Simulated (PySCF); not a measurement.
**UBLYP/def2-SVP run of NCO (nco radical)**

Aim: a geometry optimisation of NCO (nco radical). 

The calculation is run with PySCF 2.14.0.

1 further run of the same task is left out (set aside as unsound or not needed).

**What was measured.**

From NIST CCCBDB, for the gas: dipole moment 0.64 D.

The results are compared with them further down.

### Step 1. The structure to begin with

NCO has 3 atoms, charge 0, and is taken as a doublet. As SMILES, `[N]=C=O`. Geometry: relaxed at PBE0-D4/def2-TZVP. The run starts from this shape.

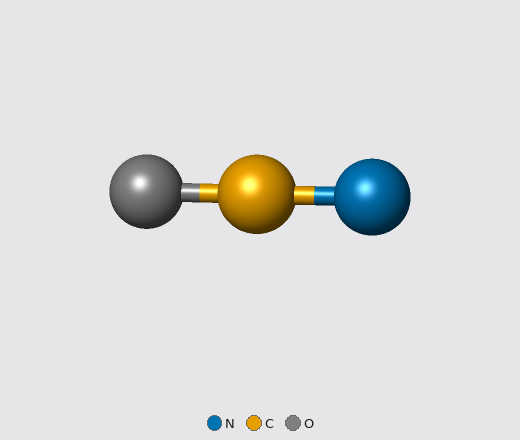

Viewed from a chosen angle; nitrogen blue, carbon amber, oxygen grey.

### Step 2. A geometry optimisation at UBLYP/def2-SVP

The input, mol.xyz:

```xyz
3

N      0.968200     0.423100     0.579200
C     -0.013800    -0.006000    -0.008300
O     -0.954400    -0.417100    -0.571000
```

The input, input.py:

```python
from pyscf import gto, dft
from pyscf.geomopt.geometric_solver import kernel as optimise

system = gto.Mole()
system.atom = 'mol.xyz'
system.max_memory = 1860
system.verbose = 3
system.basis = 'def2-svp'
system.spin = 1
system.build()

ks = dft.UKS(system)
ks.xc = 'blyp'
ks.grids.level = 4
ks.conv_tol = 1e-10
converged, mol_eq = optimise(ks, maxsteps=60, convergence_set='GAU_TIGHT')
print('converged:', converged)
print(mol_eq.tostring())

ks.reset(mol_eq)
system = mol_eq
ks.kernel()
if not ks.converged:
    ks = ks.newton().run(ks.mo_coeff, ks.mo_occ)
e_tot = ks.e_tot
print(f'total energy: {e_tot:.8f} hartree')
```

The run is started by

```
$ OMP_NUM_THREADS=1 python input.py
```

Log:

```text
convergence_set           GAU_TIGHT
maxiter                   60
----------------------------------------------------------
Custom engine selected.
Bonds will be generated from interatomic distances less than 1.20 times sum of covalent radii
9 internal coordinates being used (instead of 9 Cartesians)
Internal coordinate system (atoms numbered from 1):
Distance 1-2
Distance 2-3
LinearAngleX 1-2-3
LinearAngleY 1-2-3
Translation-X 1-3
Translation-Y 1-3
Translation-Z 1-3
Rotation-A 1-3
Rotation-B 1-3
Rotation-C 1-3
> ===== Optimization Info: ====
> Job type: Energy minimization
> Maximum number of optimization cycles: 60
> Initial / maximum trust radius (Angstrom): 0.100 / 0.300
> Convergence Criteria:
> Will converge when all 5 criteria are reached:
>  |Delta-E| < 1.00e-06
>  RMS-Grad  < 1.00e-05
>  Max-Grad  < 1.50e-05
>  RMS-Disp  < 4.00e-05
>  Max-Disp  < 6.00e-05
> === End Optimization Info ===

Geometry optimization cycle 1
Cartesian coordinates (Angstrom)
 Atom        New coordinates             dX        dY        dZ
   N   0.968200   0.423100   0.579200    0.000000  0.000000  0.000000
   C  -0.013800  -0.006000  -0.008300    0.000000  0.000000  0.000000
   O  -0.954400  -0.417100  -0.571000    0.000000  0.000000  0.000000

WARN: Mole.unit (angstrom) is changed to Bohr

converged SCF energy = -167.8547253459  <S^2> = 0.75523973  2S+1 = 2.0052329
--------------- UKS_Scanner gradients ---------------
         x                y                z
0 N    -0.0229797021    -0.0100448020    -0.0137465396
1 C    -0.0149227025    -0.0065175786    -0.0089284028
2 O     0.0379033440     0.0165617983     0.0226779574
----------------------------------------------
cycle 1: E = -167.854725346  dE = -167.855  norm(grad) = 0.0582071
Step    0 : Gradient = 3.361e-02/4.717e-02 (rms/max) Energy = -167.8547253459
Hessian Eigenvalues: 5.00000e-02 5.00000e-02 5.00000e-02 ... 2.50000e-01 9.44448e-01 1.21085e+00

Geometry optimization cycle 2
Cartesian coordinates (Angstrom)
 Atom        New coordinates             dX        dY        dZ
   N   0.982289   0.429262   0.587623    0.014089  0.006162  0.008423
   C  -0.012579  -0.005468  -0.007591    0.001221  0.000532  0.000709
   O  -0.969741  -0.423776  -0.580228   -0.015341 -0.006676 -0.009228
converged SCF energy = -167.856210408042  <S^2> = 0.75574984  2S+1 = 2.0057416
--------------- UKS_Scanner gradients ---------------
         x                y                z
0 N    -0.0005293666    -0.0002332411    -0.0003158111
1 C    -0.0056222819    -0.0024533933    -0.0033645773
2 O     0.0061529857     0.0026862077     0.0036839192
----------------------------------------------
cycle 2: E = -167.856210408  dE = -0.00148506  norm(grad) = 0.0103938
Step    1 : Displace = 1.500e-02/1.909e-02 (rms/max) Trust = 1.000e-01 (=) Grad = 6.001e-03/7.658e-03 (rms/max) E (change) = -167.8562104080 (-1.485e-03) Quality = 1.099
Hessian Eigenvalues: 5.00000e-02 5.00000e-02 5.00000e-02 ... 2.50000e-01 9.54328e-01 1.05725e+00

Geometry optimization cycle 3
Cartesian coordinates (Angstrom)
 Atom        New coordinates             dX        dY        dZ
   N   0.983580   0.429825   0.588399    0.001290  0.000563  0.000775
   C  -0.011683  -0.005073  -0.007085    0.000895  0.000395  0.000506
   O  -0.971974  -0.424718  -0.581637   -0.002234 -0.000943 -0.001409
converged SCF energy = -167.856243593763  <S^2> = 0.75586052  2S+1 = 2.005852
--------------- UKS_Scanner gradients ---------------
         x                y                z
0 N     0.0007926566     0.0003452802     0.0004748063
1 C    -0.0019338334    -0.0008430256    -0.0011572895
2 O     0.0011424739     0.0004972880     0.0006860646
----------------------------------------------
cycle 3: E = -167.856243594  dE = -3.31857e-05  norm(grad) = 0.0029641
Step    2 : Displace = 1.971e-03/2.772e-03 (rms/max) Trust = 1.414e-01 (+) Grad = 1.711e-03/2.406e-03 (rms/max) E (change) = -167.8562435938 (-3.319e-05) Quality = 1.162
Hessian Eigenvalues: 4.99990e-02 5.00000e-02 5.00000e-02 ... 2.50000e-01 7.96042e-01 1.05569e+00

Geometry optimization cycle 4
Cartesian coordinates (Angstrom)
 Atom        New coordinates             dX        dY        dZ
   N   0.983489   0.429783   0.588350   -0.000090 -0.000042 -0.000049
   C  -0.011280  -0.004889  -0.006878    0.000403  0.000184  0.000206
   O  -0.972339  -0.424842  -0.581938   -0.000364 -0.000124 -0.000300
converged SCF energy = -167.856245759638  <S^2> = 0.75589026  2S+1 = 2.0058816
--------------- UKS_Scanner gradients ---------------
         x                y                z
0 N     0.0003468187     0.0001509972     0.0002078179
1 C    -0.0004115938    -0.0001789171    -0.0002460101
2 O     0.0000660485     0.0000274421     0.0000417902
----------------------------------------------
cycle 4: E = -167.85624576  dE = -2.16588e-06  norm(grad) = 0.000674593
Step    3 : Displace = 3.989e-04/5.223e-04 (rms/max) Trust = 2.000e-01 (+) Grad = 3.895e-04/5.118e-04 (rms/max) E (change) = -167.8562457596 (-2.166e-06) Quality = 1.166
Hessian Eigenvalues: 4.99818e-02 5.00000e-02 5.00000e-02 ... 2.50000e-01 6.38055e-01 1.09147e+00

Geometry optimization cycle 5
Cartesian coordinates (Angstrom)
 Atom        New coordinates             dX        dY        dZ
   N   0.983334   0.429711   0.588264   -0.000156 -0.000072 -0.000087
   C  -0.011183  -0.004835  -0.006857    0.000098  0.000054  0.000022
   O  -0.972332  -0.424805  -0.582017    0.000006  0.000038 -0.000080
converged SCF energy = -167.856245904682  <S^2> = 0.75589472  2S+1 = 2.0058861
--------------- UKS_Scanner gradients ---------------
         x                y                z
0 N     0.0000506256     0.0000218732     0.0000304371
1 C    -0.0000179945    -0.0000075405    -0.0000101806
2 O    -0.0000313663    -0.0000148203    -0.0000166527
----------------------------------------------
cycle 5: E = -167.856245905  dE = -1.45044e-07  norm(grad) = 7.70254e-05
Step    4 : Displace = 1.228e-04/1.573e-04 (rms/max) Trust = 2.828e-01 (+) Grad = 4.447e-05/6.299e-05 (rms/max) E (change) = -167.8562459047 (-1.450e-07) Quality = 1.097
Hessian Eigenvalues: 4.97502e-02 5.00000e-02 5.00000e-02 ... 2.50000e-01 6.22366e-01 1.01251e+00

Geometry optimization cycle 6
Cartesian coordinates (Angstrom)
 Atom        New coordinates             dX        dY        dZ
   N   0.983281   0.429684   0.588238   -0.000052 -0.000027 -0.000025
   C  -0.011190  -0.004827  -0.006895   -0.000007  0.000008 -0.000038
   O  -0.972318  -0.424768  -0.582083    0.000015  0.000037 -0.000066
converged SCF energy = -167.856245908275  <S^2> = 0.75589448  2S+1 = 2.0058858
--------------- UKS_Scanner gradients ---------------
         x                y                z
0 N     0.0000026025     0.0000010216     0.0000016281
1 C     0.0000040306     0.0000018120     0.0000031477
2 O    -0.0000053710    -0.0000033261    -0.0000011690
----------------------------------------------
cycle 6: E = -167.856245908  dE = -3.59245e-09  norm(grad) = 9.01007e-06
Step    5 : Displace = 2.422e-05/3.320e-05 (rms/max) Trust = 3.000e-01 (+) Grad = 5.202e-06/6.425e-06 (rms/max) E (change) = -167.8562459083 (-3.592e-09) Quality = 1.093
Hessian Eigenvalues: 4.97502e-02 5.00000e-02 5.00000e-02 ... 2.50000e-01 6.22366e-01 1.01251e+00
Converged! =D

converged: True
N           0.98328135        0.42968352        0.58823817
C          -0.01118999       -0.00482712       -0.00689474
O          -0.97231769       -0.42476766       -0.58208284

WARN: HOMO -0.301700986123649 >= LUMO -0.301700986123648

converged SCF energy = -167.856245910234  <S^2> = 0.75589448  2S+1 = 2.0058858
total energy: -167.85624591 hartree
```

Run time: 27 s. Hardware: 1 thread of Arm Neoverse V1, shared host; peak memory 0.48 GiB.

The path in brief:

```
step  energy from the first frame kept (eV)  largest force (eV/Å)
   0                                 0.0000                2.4257
   1                                -0.0404                0.3938
   2                                -0.0413                0.1237
   3                                -0.0414                0.0263
   4                                -0.0414                0.0032
   5                                -0.0414                0.0003
```

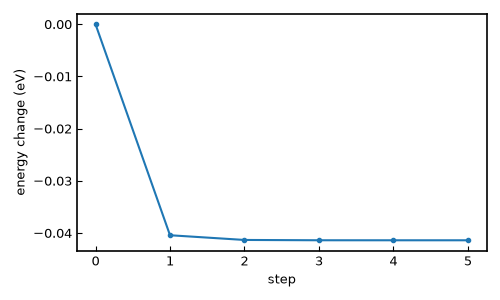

Energy along the run.

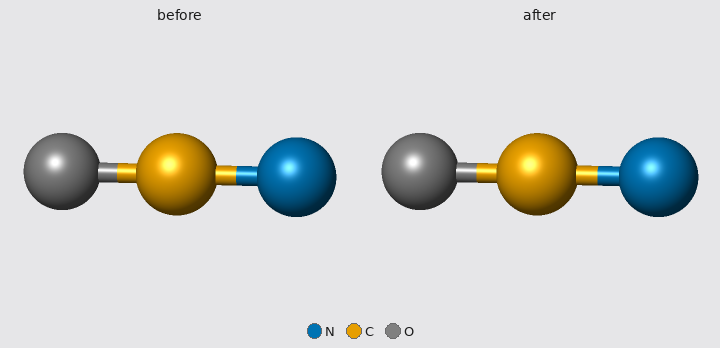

Before and after, at one scale.

After the run. Bond lengths: N1–C2 1.238 Å, C2–O3 1.196 Å. Angles: N1–C2–O3 180.0°.

### Step 3. Outcome

At UBLYP/def2-SVP:

| quantity | value |
| --- | --- |
| total energy at the end | -167.85625 Eh |
| dipole moment | 0.74 D |
| HOMO energy (highest over α and β) | -7.26 eV |
| LUMO energy (lowest over α and β) | -6.89 eV |
| ⟨S²⟩ | 0.756 |

**Reading.** At the final geometry: Bond lengths: N1–C2 1.238 Å, C2–O3 1.196 Å. Angles: N1–C2–O3 180.0°. The optimisation took 5 steps and changed the energy by -0.041 eV. Experiment gives 0.64 D for the dipole moment (NIST CCCBDB), so the computed value is 0.10 D (16 %) too high.
